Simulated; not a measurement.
**Collinear magnetic orders of Mn3ZnN**

Aim: find out whether Mn3ZnN carries moments, and which collinear order costs least.

Method: PBEsol; plane-wave spin-polarised DFT, collinear, default PAW files, self-consistent single point.

## 1. Starting point

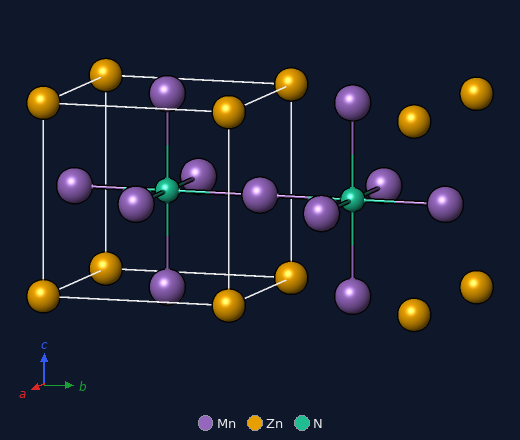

The starting structure, seen slightly off an axis (manganese purple, zinc orange, nitrogen teal). 1×2×1 cells are drawn. Some periodic images of atoms are drawn too.

As a file:

```cif
data_structure
_symmetry_space_group_name_H-M 'P 1'
_symmetry_Int_Tables_number 1
_cell_length_a 3.9020
_cell_length_b 3.9020
_cell_length_c 3.9020
_cell_angle_alpha 90.000
_cell_angle_beta 90.000
_cell_angle_gamma 90.000
_cell_volume 59.41
loop_
_atom_site_label
_atom_site_type_symbol
_atom_site_fract_x
_atom_site_fract_y
_atom_site_fract_z
_atom_site_occupancy
Mn1 Mn 0.00000 0.50000 0.50000 1
Mn2 Mn 0.50000 0.00000 0.50000 1
Mn3 Mn 0.50000 0.50000 0.00000 1
Zn4 Zn 0.00000 0.00000 0.00000 1
N5 N 0.50000 0.50000 0.50000 1
```

## 2. Order 1, typed as ferro +++

A self-consistent run from these starting moments shows which magnetic state they lead to.

All moments start parallel, the simplest order.

Input file input.yaml:

```yaml
crystal:
  lattice:
    - [3.902, 0.0, 0.0]
    - [0.0, 3.902, 0.0]
    - [0.0, 0.0, 3.902]
  atoms:
    - { symbol: Mn, position: [0.0, 0.5, 0.5], spin: 3.5 }
    - { symbol: Mn, position: [0.5, 0.0, 0.5], spin: 3.5 }
    - { symbol: Mn, position: [0.5, 0.5, 0.0], spin: 3.5 }
    - { symbol: Zn, position: [0.0, 0.0, 0.0] }
    - { symbol: "N", position: [0.5, 0.5, 0.5] }
magnetization:
  spin_polarized: true
kpoints:
  mp_grid: { grid: [10, 10, 10] }
hamiltonian:
  xc: pbesol
scf:
  occupations: { method: fermi_dirac, width: 0.05 }
  lower_state_search: "off"
checkpoint:
  write: ground.run
  compress: false
  write_wavefunctions: false
  write_every: 100000
output:
  write_density: true
  write_potential: true
  elf: true
  volumetric_format: npy
```

Run with:

```console
> dft run input.yaml --threads 8 --pin off --max-ram 15360MiB --backend cpu --events-out ev --progress --plain --runs-dir out
```

Numbers of over 12 decimals in the logs are rounded to 6 here.

What it wrote:

```text
Engine: dft, aarch64-unknown-linux-gnu
Pseudopotentials: kind: paw
Pseudopotential: Mn, paw, valence charge 15, recommended cutoff 420 eV (normal), Mn.paw
Pseudopotential: Zn, paw, valence charge 12, recommended cutoff 420 eV (normal), Zn.paw
Pseudopotential: N, paw, valence charge 5, recommended cutoff 420 eV (normal), N.paw
Functional definition: PBEsol
  exchange = pbesol_x
  correlation = pbesol_c
Crystal: 5 atoms, lattice volume = 59.410 Å³
Basis set: ecut = 420 eV, 1189 PW (Γ)
Bands: 44, of which v1, the nominal top of the filled ones, is band 31 counted from 1 (30 counted from 0)
Symmetry: 48 space group operations
Space group: Pm-3m (ITA 221), of the structure as read, at distance tolerance 3.9e-5 Å
Magnetic group: BNS 221.92 (UNI 1594), of the structure as read, at distance tolerance 3.9e-5 Å
k-points: 56 of 1000
Non-local potential: Mn, projectors of the file, l = 0: 3, l = 1: 2, l = 2: 3, l = 3: 1
Non-local potential: Zn, projectors of the file, l = 0: 2, l = 1: 2, l = 2: 3, l = 3: 1
Non-local potential: N, projectors of the file, l = 0: 2, l = 1: 2, l = 2: 1
PAW form: soft (Blöchl's): semilocal exchange-correlation on the pseudo side does not see the compensation charge
PAW frozen core: Mn, regenerated for the run's functional, and the local potential with it (the file was generated under x = pbe(κ = 0.804, μ = 0.219515), c = pbe(β = 0.066725))
PAW frozen core: Zn, regenerated for the run's functional, and the local potential with it (the file was generated under x = pbe(κ = 0.804, μ = 0.219515), c = pbe(β = 0.066725))
PAW frozen core: N, regenerated for the run's functional, and the local potential with it (the file was generated under x = pbe(κ = 0.804, μ = 0.219515), c = pbe(β = 0.066725))
PAW one-centre angular grid: Mn, 590 points (default); XC on 64 Gauss nodes
PAW one-centre angular grid: Zn, 590 points (default); XC on 64 Gauss nodes
PAW one-centre angular grid: N, 110 points (default); XC on 64 Gauss nodes
Initial density: superposition of atomic densities (chi_scale 0.1, normalization cell, long waves kept (reshape's long-wave potential 0.02 eV rms))
Starting moments: Σ|m| = 10.5 μB on 3 of 5 sites
Initial wavefunctions: pseudopotential atomic-orbital guess
Functional: x = pbesol(κ = 0.804, μ = 0.123457), c = pbesol(β = 0.046)
SCF iter   1: F=—  HF=-15267.060509 eV  |F-HF|=—  |Δ(HF+E_count)|=         —  Δρ=5.23e-2 (↑4.29e-2 ↓5.23e-2)  dr2=3.93e0  dr2_m=2.57e-1  M=8.870 μB ∫|m|=9.354 μB  β_m=0.30  ethr=3.10e-3  ⟨swp⟩=6.3  Hψ=16763  notcnv=0  defer=2
preconditioner: auto → Kerker (q_TF=auto, 2.748 Å⁻¹)  [metal: Δε(μ)=0.010 eV  Ē_g=8.846 eV  σ=0.050 eV  W_gap=0.05  n_scr=18 (ndim 8)  ℏωp=29.7 eV  f_vac=0.000  D(μ)=3.77/eV (n_scr^D=32)]
spin=Collinear: Kerker preconditioning applied to the charge; magnetization (m = ρ↑ − ρ↓) channel mixes plain (no charge-response kernel on spin).
SCF iter   2: F=—  HF=-15266.500993 eV  |F-HF|=—  |Δ(HF+E_count)|=   5.60e-1  Δρ=2.71e-2 (↑2.48e-2 ↓2.71e-2)  dr2=4.96e-1  dr2_m=2.49e-1  M=8.825 μB ∫|m|=9.337 μB  β_m=0.30  ethr=3.10e-3  ⟨swp⟩=3.3  Hψ=9106  notcnv=0  defer=393
Mixer restart at iter 2: flushing history
spin-set hold released at iteration 2 (the charge has settled, or the pull on large starting moments outlasts its swing): the magnetisation degrees of freedom join the quasi-Newton model from the next iteration; the mixer history was flushed
SCF iter   3: F=—  HF=-15266.492223 eV  |F-HF|=—  |Δ(HF+E_count)|=   8.77e-3  Δρ=2.13e-2 (↑2.13e-2 ↓2.01e-2)  dr2=2.28e-1  dr2_m=1.82e-1  M=8.696 μB ∫|m|=9.231 μB  β_m=0.65  ethr=8.01e-4  ⟨swp⟩=2.0  Hψ=6640  notcnv=0  defer=389
SCF iter   4: F=—  HF=-15266.531921 eV  |F-HF|=—  |Δ(HF+E_count)|=   3.97e-2  Δρ=1.17e-2 (↑4.62e-3 ↓1.17e-2)  dr2=8.61e-2  dr2_m=2.14e-2  M=8.224 μB ∫|m|=8.843 μB  β_m=0.63  ethr=3.69e-4  ⟨swp⟩=3.0  Hψ=9070  notcnv=0  defer=389
SCF iter   5: F=—  HF=-15266.526642 eV  |F-HF|=—  |Δ(HF+E_count)|=   5.28e-3  Δρ=1.05e-2 (↑1.05e-2 ↓4.49e-3)  dr2=2.34e-2  dr2_m=2.74e-2  M=7.954 μB ∫|m|=8.585 μB  β_m=0.81  ethr=1.39e-4  ⟨swp⟩=3.2  Hψ=9247  notcnv=0  defer=389
SCF iter   6: F=—  HF=-15266.545870 eV  |F-HF|=—  |Δ(HF+E_count)|=   1.92e-2  Δρ=5.35e-3 (↑4.75e-3 ↓5.35e-3)  dr2=1.06e-2  dr2_m=9.53e-3  M=7.518 μB ∫|m|=8.159 μB  β_m=0.86  ethr=3.77e-5  ⟨swp⟩=2.4  Hψ=8660  notcnv=0  defer=389
SCF iter   7: F=—  HF=-15266.555278 eV  |F-HF|=—  |Δ(HF+E_count)|=   9.41e-3  Δρ=4.08e-3 (↑2.35e-3 ↓4.08e-3)  dr2=1.43e-2  dr2_m=2.02e-3  M=7.174 μB ∫|m|=7.823 μB  β_m=0.80  ethr=1.71e-5  ⟨swp⟩=2.6  Hψ=9053  notcnv=0  defer=394
SCF iter   8: F=—  HF=-15266.550671 eV  |F-HF|=—  |Δ(HF+E_count)|=   4.61e-3  Δρ=1.83e-3 (↑1.40e-3 ↓1.83e-3)  dr2=2.33e-3  dr2_m=4.03e-4  M=7.028 μB ∫|m|=7.673 μB  β_m=0.78  ethr=1.71e-5  ⟨swp⟩=2.0  Hψ=8284  notcnv=0  defer=396
SCF iter   9: F=—  HF=-15266.550718 eV  |F-HF|=—  |Δ(HF+E_count)|=   4.68e-5  Δρ=1.76e-3 (↑1.76e-3 ↓7.11e-4)  dr2=9.19e-4  dr2_m=7.28e-4  M=6.949 μB ∫|m|=7.595 μB  β_m=0.89  ethr=3.76e-6  ⟨swp⟩=2.0  Hψ=7207  notcnv=0  defer=396
SCF iter  10: F=—  HF=-15266.551193 eV  |F-HF|=—  |Δ(HF+E_count)|=   4.76e-4  Δρ=4.75e-4 (↑4.75e-4 ↓1.78e-4)  dr2=1.82e-4  dr2_m=3.66e-5  M=6.783 μB ∫|m|=7.430 μB  β_m=0.95  ethr=1.48e-6  ⟨swp⟩=2.2  Hψ=7945  notcnv=0  defer=396
SCF iter  11: F=—  HF=-15266.551167 eV  |F-HF|=—  |Δ(HF+E_count)|=   2.58e-5  Δρ=1.20e-4 (↑7.78e-5 ↓1.20e-4)  dr2=1.34e-5  dr2_m=1.52e-6  M=6.750 μB ∫|m|=7.397 μB  β_m=0.97  ethr=2.94e-7  ⟨swp⟩=2.0  Hψ=6757  notcnv=0  defer=396
SCF iter  12: F=—  HF=-15266.551166 eV  |F-HF|=—  |Δ(HF+E_count)|=   1.07e-6  Δρ=3.69e-5 (↑3.69e-5 ↓2.70e-5)  dr2=1.85e-6  dr2_m=1.25e-7  M=6.760 μB ∫|m|=7.407 μB  β_m=0.91  ethr=2.17e-8  ⟨swp⟩=2.5  Hψ=7526  notcnv=0  defer=396
SCF iter  13: F=-15266.551166 eV  HF=-15266.551166 eV  |F-HF|=7.16e-9  |Δ(HF+E_count)|=   5.35e-7  Δρ=5.67e-6 (↑5.67e-6 ↓4.72e-6)  dr2=2.66e-8  dr2_m=7.11e-9  M=6.759 μB ∫|m|=7.406 μB  ethr=1.61e-10  ⟨swp⟩=7.2  Hψ=19044  notcnv=0
SCF 1 converged in 13 iterations: F = -15266.551166 eV  dr2 = 2.66e-8
  greatest PAW one-centre occupation: 1.001 electrons in one spin orbital (limit 2), on the Mn atom at site 0 (counted from 0), in its partial waves of l = 1
SCF converged after 13 iterations
Magnetization: 6.7586 μB (34.3793 up, 27.6207 down)
Absolute magnetization: 7.4044 μB (∫|ρ↑−ρ↓|, with the PAW one-centre terms)
Spin contamination: 0.1275 ħ² per cell (⟨S²⟩ above its minimum at these occupations)
Per-site moments (μB) at R_I (Å): [(2.034137, 0.804788), (2.034137, 0.804788), (2.034137, 0.804788), (-0.085512, 1.138141), (-0.118177, 0.804788)]
Free energy (F): -15266.551166 eV
Harris-Foulkes:  -15266.551166 eV  (|F-HF|=7.16e-9)
Internal energy: -15266.498845 eV  (E = F + TS)
E sigma→0 (E₀):  -15266.525005 eV
Entropy (-TS):   -0.052321 eV (-10.464 meV/atom)
Fermi energy:    14.904284 eV
--- Per-component energies (eV) ---
  E_band       = -592.855663
  E_kinetic    = 1177.633437
  E_local      = -7290.416676  (includes V_loc(G=0)·N_el)
  E_nonlocal   = 1389.437412
  E_hartree    = 3000.546301
  E_xc         = -533.980826
  E_vxc        = -564.048167  (∫ρ·V_xc dr)
  E_paw        = -5723.385060  (= ΣΔE_a)
  E_vpaw       = -1306.547896  (= ΣTr[D̂ρ^β])
  E_aug_tail   = -0.000162  (compensation charges beyond the density's cutoff)
  E_ewald      = -7287.667677
  E_core_change = 1.334405  (= ΣΔE_core)
  E_smearing   = -0.052321  (= −TS)
  E_closure    = -0.000000  (closes the sum)
  Σ components = -15266.551166   (vs F -15266.551166, Δ=0.00e0)
--- Band table (eV; the first three rows and the last of 112) ---
  k-point 0 ↑: bands = [... 27 lower, 13.6235, 13.6235, 13.6235, 13.7324, 13.7324, 14.6919, 14.7647, 14.7647, ... 9 higher]
  k-point 1 ↑: bands = [... 27 lower, 13.5917, 13.5917, 13.6029, 13.7320, 13.7886, 14.6459, 14.7566, 14.7566, ... 9 higher]
  k-point 2 ↑: bands = [... 27 lower, 13.5347, 13.5347, 13.5477, 13.7294, 13.7322, 14.5123, 14.7373, 14.7373, ... 9 higher]
  k-point 55 ↓: bands = [... 27 lower, 14.5582, 14.8155, 14.8155, 14.8155, 16.4495, 16.4495, 16.9479, 16.9479, ... 9 higher]
```

The job ended after 4.2 s (8 threads of Arm Neoverse V1, shared host; peak memory 0.58 GiB; 29 s of CPU time).

In the SCF lines HF is the Harris–Foulkes energy and dr2 the Hartree energy of the density residual, in eV; the loop may stop once dr2 is under the threshold and the program's other checks hold. Hψ counts applications of the Hamiltonian.

Site moment by atom:

```csv
atom,site moment (μB)
Mn1,2.03
Mn2,2.03
Mn3,2.03
Zn4,-0.09
N5,-0.12
```

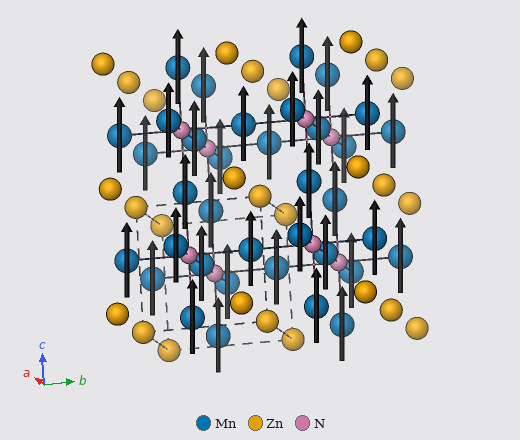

Site moment as arrows, the longest 2.03 μB. Up and down stand for the sign. Arrows give size and sign along the axis of quantisation, drawn up and down the page. 2×2×2 cells are drawn. Some periodic images of atoms are drawn too.

The run ends ferromagnetic, with moments up to 2.03 μB.

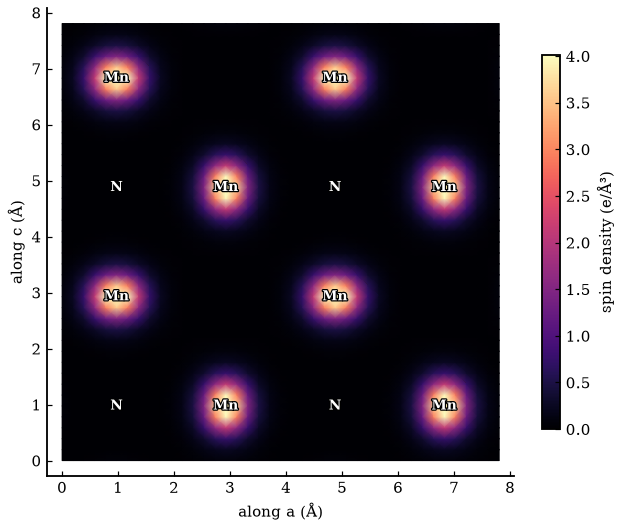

Spin density in the ac plane at fractional y = 0.500, with atoms of Mn and N within 0.2 Å of it. The map starts off the cell's origin, so that atoms lie inside it.

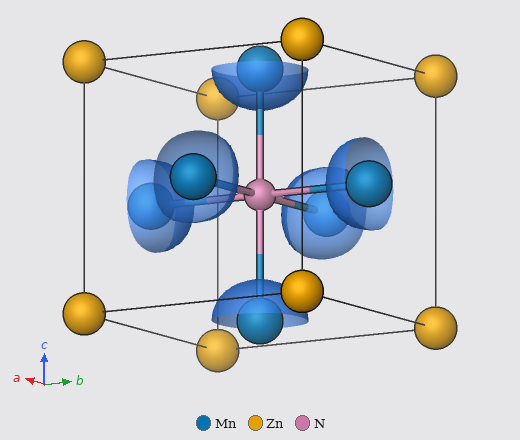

Surface of spin density = 0.38 e/Å³, which holds about 70 % of the integral of its size.

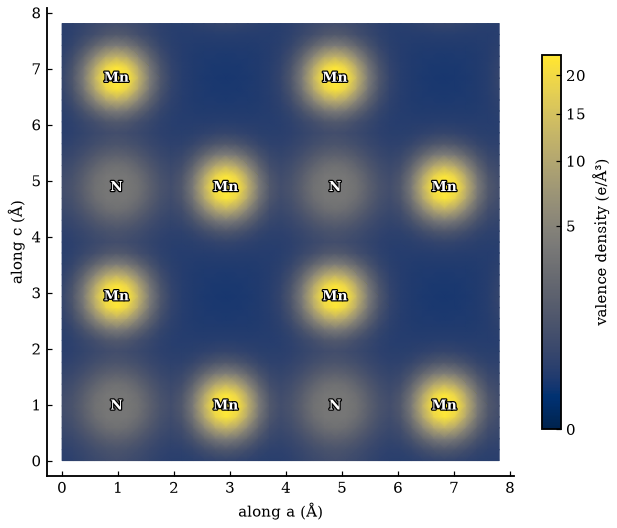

Valence density in the ac plane at fractional y = 0.500, with atoms of Mn and N within 0.2 Å of it. It is the smooth field of the valence electrons, not physical close to the nuclei. The map starts off the cell's origin, so that atoms lie inside it. The colour scale is stretched toward low values.

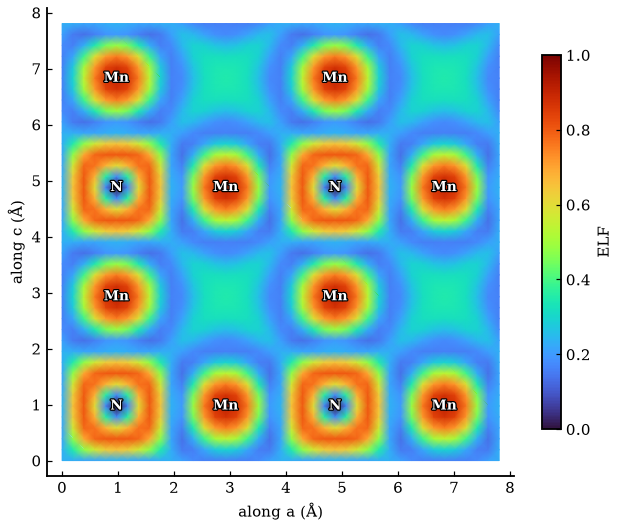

ELF in the ac plane at fractional y = 0.500, with atoms of Mn and N within 0.2 Å of it. It is the smooth field of the valence electrons, not physical close to the nuclei. The map starts off the cell's origin, so that atoms lie inside it.

## 3. Order 2, typed as antiferro q=(0,0,1/2) +−+−+−

Wavevectors q are in fractions of the reciprocal vectors of the first cell as typed.

Now an order with opposed moments, at the same cutoff and smearing.

The cell is doubled to 10 atoms to hold this order.

input.yaml, the sections that differ from step 2:

```yaml
crystal:
  lattice:
    - [3.902, 0.0, 0.0]
    - [0.0, 3.902, 0.0]
    - [0.0, 0.0, 7.804]
  atoms:
    - { symbol: Mn, position: [0.0, 0.5, 0.25], spin: 3.5 }
    - { symbol: Mn, position: [0.0, 0.5, 0.75], spin: -3.5 }
    - { symbol: Mn, position: [0.5, 0.0, 0.25], spin: 3.5 }
    - { symbol: Mn, position: [0.5, 0.0, 0.75], spin: -3.5 }
    - { symbol: Mn, position: [0.5, 0.5, 0.0], spin: 3.5 }
    - { symbol: Mn, position: [0.5, 0.5, 0.5], spin: -3.5 }
    - { symbol: Zn, position: [0.0, 0.0, 0.0] }
    - { symbol: Zn, position: [0.0, 0.0, 0.5] }
    - { symbol: "N", position: [0.5, 0.5, 0.25] }
    - { symbol: "N", position: [0.5, 0.5, 0.75] }
kpoints:
  mp_grid: { grid: [10, 10, 5] }
# magnetization, hamiltonian, scf, checkpoint: as in step 2
# output: removed
```

What it wrote:

```text
[...]
Crystal: 10 atoms, lattice volume = 118.821 Å³
Basis set: ecut = 420 eV, 2355 PW (Γ)
Bands: 87, of which v1, the nominal top of the filled ones, is band 62 counted from 1 (61 counted from 0)
Symmetry: 8 space group operations
[...]
k-points: 63 of 500 (time reversal used)
[...]
Starting moments: Σ|m| = 21 μB on 6 of 10 sites
Starting magnetic order: antiferromagnet; a translation exchanges its spin sublattices: spin-degenerate at every k-point
[...]
SCF iter   1: F=—  HF=-30534.110081 eV  |F-HF|=—  |Δ(HF+E_count)|=         —  Δρ=4.68e-2 (↑4.68e-2 ↓4.68e-2)  dr2=7.25e0  dr2_m=6.00e-1  M=0.000 μB ∫|m|=18.510 μB  β_m=0.30  ethr=3.10e-3  ⟨swp⟩=4.2  Hψ=17135  notcnv=0  defer=383
[...]
SCF iter  19: F=-30533.290603 eV  HF=-30533.290603 eV  |F-HF|=2.49e-9  |Δ(HF+E_count)|=   8.59e-9  Δρ=8.59e-7 (↑8.59e-7 ↓8.59e-7)  dr2=2.92e-9  dr2_m=3.55e-10  M=0.000 μB ∫|m|=16.085 μB  ethr=6.78e-11  ⟨swp⟩=1.1  Hψ=12203  notcnv=0
SCF 1 converged in 19 iterations: F = -30533.290603 eV  dr2 = 2.92e-9
[...]
SCF converged after 19 iterations
an eigenvalue changed by more than its tolerance at an iteration that met the thresholds in force, so the SCF went on 1 time: the last check found none over its tolerance
Magnetization: 0.0000 μB (62.0000 up, 62.0000 down)
Absolute magnetization: 16.0893 μB (∫|ρ↑−ρ↓|, with the PAW one-centre terms)
[...]
Per-site moments (μB) at R_I (Å): [(2.332904, 0.804788), (-2.332904, 0.804788), (2.332904, 0.804788), (-2.332904, 0.804788), (1.981130, 0.804788), (-1.981130, 0.804787), (-0.027518, 1.138141), (0.027518, 1.138141), (-0.061525, 0.804788), (0.061525, 0.804787)]
Free energy (F): -30533.290603 eV
[...]
Internal energy: -30533.208637 eV  (E = F + TS)
E sigma→0 (E₀):  -30533.249620 eV
Entropy (-TS):   -0.081966 eV (-8.197 meV/atom)
Fermi energy:    14.914201 eV
[...]
```

Elapsed: 20 s, on 8 threads; peak memory 1.2 GiB.

Site moment by atom:

```
atom  site moment (μB)
 Mn1              2.33
 Mn2             -2.33
 Mn3              2.33
 Mn4             -2.33
 Mn5              1.98
 Mn6             -1.98
 Zn7             -0.03
 Zn8              0.03
  N9             -0.06
 N10              0.06
```

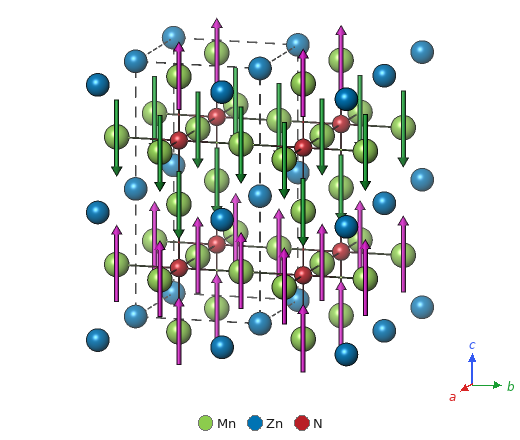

Site moment as arrows, the longest 2.33 μB. Up and down stand for the sign. Arrows give size and sign along the axis of quantisation, drawn up and down the page. The two directions have two colours. 2×2×1 cells are drawn. Some periodic images of atoms are drawn too.

The run ends antiferromagnetic, with moments up to 2.33 μB, 18.8 meV an atom below the first run in free energy.

## 4. Start 3: antiferro q=(0,1/2,1/2) +−+−+−

A self-consistent run from these starting moments shows which magnetic state they lead to.

The cell is doubled to 10 atoms to hold this order.

This run holds the same structure in another cell (b 3.902 → 7.804 Å, c 7.804 → 5.518 Å, α 90.0 → 45.0°).

input.yaml, the sections that differ from step 3:

```yaml
crystal:
  lattice:
    - [3.902, 0.0, 0.0]
    - [0.0, 7.804, 0.0]
    - [0.0, 3.902, 3.902]
  atoms:
    - { symbol: Mn, position: [0.0, 0.0, 0.5], spin: 3.5 }
    - { symbol: Mn, position: [0.0, 0.5, 0.5], spin: -3.5 }
    - { symbol: Mn, position: [0.5, 0.75, 0.5], spin: 3.5 }
    - { symbol: Mn, position: [0.5, 0.25, 0.5], spin: -3.5 }
    - { symbol: Mn, position: [0.5, 0.25, 0.0], spin: 3.5 }
    - { symbol: Mn, position: [0.5, 0.75, 0.0], spin: -3.5 }
    - { symbol: Zn, position: [0.0, 0.0, 0.0] }
    - { symbol: Zn, position: [0.0, 0.5, 0.0] }
    - { symbol: "N", position: [0.5, 0.0, 0.5] }
    - { symbol: "N", position: [0.5, 0.5, 0.5] }
kpoints:
  mp_grid: { grid: [10, 5, 10] }
# magnetization, hamiltonian, scf, checkpoint: as in step 3
```

What it wrote:

```text
[...]
Crystal: 10 atoms, lattice volume = 118.821 Å³
Basis set: ecut = 420 eV, 2369 PW (Γ)
Bands: 87, of which v1, the nominal top of the filled ones, is band 62 counted from 1 (61 counted from 0)
Symmetry: 4 space group operations
[...]
k-points: 108 of 500 (time reversal used)
[...]
Starting moments: Σ|m| = 21 μB on 6 of 10 sites
[...]
Per-site moments (μB) at R_I (Å): [(2.404555, 0.804788), (-2.404555, 0.804788), (1.935581, 0.804788), (-1.935581, 0.804787), (1.935581, 0.804788), (-1.935581, 0.804788), (0.00394041, 1.138141), (-0.00394041, 1.138141), (-0.022915, 0.804788), (0.022915, 0.804787)]
Free energy (F): -30533.457149 eV
[...]
Internal energy: -30533.376881 eV  (E = F + TS)
E sigma→0 (E₀):  -30533.417015 eV
Entropy (-TS):   -0.080268 eV (-8.027 meV/atom)
Fermi energy:    14.911591 eV
[...]
[key lines of the parts left out:]
SCF converged after 15 iterations
Magnetization: 0.0000 μB (62.0000 up, 62.0000 down)
```

Run time: 26 s. Hardware: 8 threads; peak memory 1.6 GiB; 3.4 min of CPU time.

Site moment by atom:

| atom | site moment (μB) |
| --- | --- |
| Mn1 | 2.40 |
| Mn2 | -2.40 |
| Mn3 | 1.94 |
| Mn4 | -1.94 |
| Mn5 | 1.94 |
| Mn6 | -1.94 |
| Zn7 | 0.00 |
| Zn8 | 0.00 |
| N9 | -0.02 |
| N10 | 0.02 |

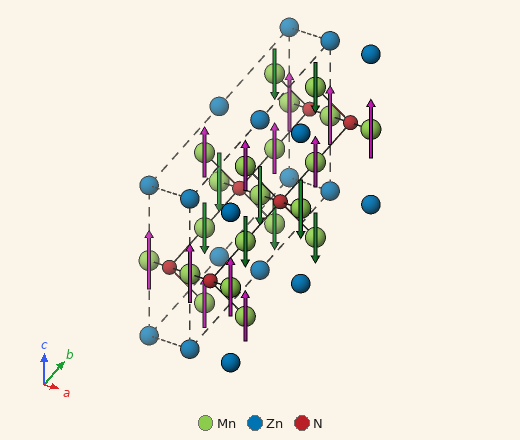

Site moment as arrows, the longest 2.40 μB. Up and down stand for the sign. Arrows give size and sign along the axis of quantisation, drawn up and down the page. The two directions have two colours. 2×1×1 cells are drawn. Some periodic images of atoms are drawn too.

The run ends antiferromagnetic, with moments up to 2.40 μB, 35.5 meV an atom below the first run in free energy.

(Part 1 of 2 ends here.)

[Logs and program files are shortened in this print: banners, set-up blocks, solver, clock and traceback lines can be left out without a mark of their own.]

[Logs are printed without paths, hosts, clocks, repeated set-up lines and the standing remarks that a program may print on its own settings, such as how far it seeks lower states.]

[Hosts, paths, dates, database ids (printed as entryN), source tags and the programs' standing remarks are cut or masked in the printed files.]

[Where a cell is said to come from a database of computed structures, the database is the Materials Project.]
